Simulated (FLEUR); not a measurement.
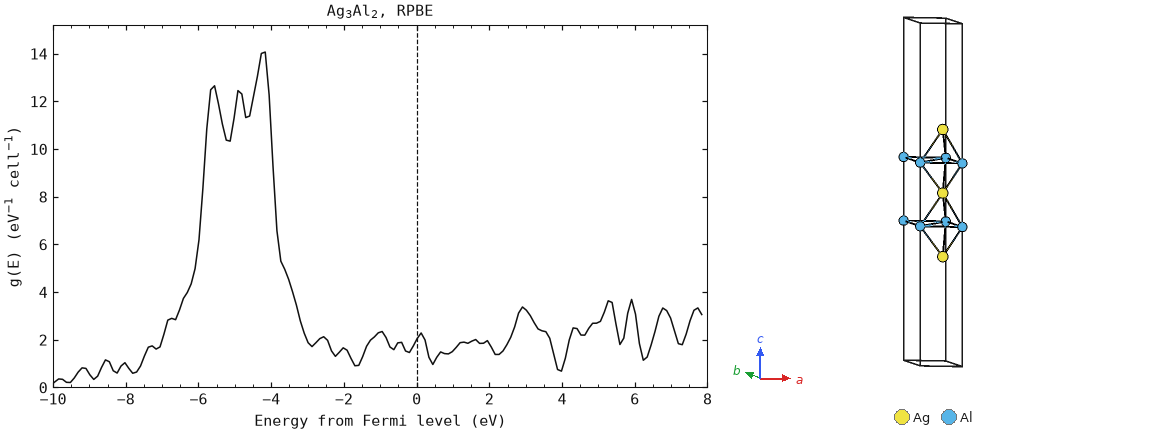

Density of states, beside the structure. Energies are counted from the Fermi level.

System: a slab of Ag$_{3}$Al$_{2}$, 5 atoms in the cell.

```
Ag Al
1.0
     2.92639    0.00000    0.00000
    -1.46319    2.53433    0.00000
     0.00000    0.00000   23.85521
Ag Al
3 2
Cartesian
  1.4632 0.8448 7.5000
  1.4632 0.8448 11.9276
  1.4632 0.8448 16.3552
  0.0000 0.0000 9.7138
  0.0000 0.0000 14.1414
```

Method: RPBE, all-electron, no spin polarisation, no spin-orbit coupling, 10×10×1 k mesh in the self-consistent step, Fermi-Dirac smearing of 0.05 eV (FLEUR).

What is the density of states at the Fermi level?

It is a metal. The density of states at the Fermi level is about 1.9 per eV and cell (mean within 0.25 eV), or 0.38 per atom.

The density of states comes from the program's own step for it, whose mesh and broadening can differ from those of the self-consistent step. The cell was derived from a database entry in an earlier step, so it needn't be the measured one.

Time and hardware: the FLEUR run behind this (5 atoms in its input) took 4 min (wall time) on 4 MPI ranks of Arm Neoverse V1. Command: `inpgen -f crystal.txt -profile fastHighL; mpirun -n 4 fleur_MPI -pe_per_kpt 1; mpirun -n 4 fleur_MPI -pe_per_kpt 1 (dos)`. The host was shared with other jobs, which can slow a run.
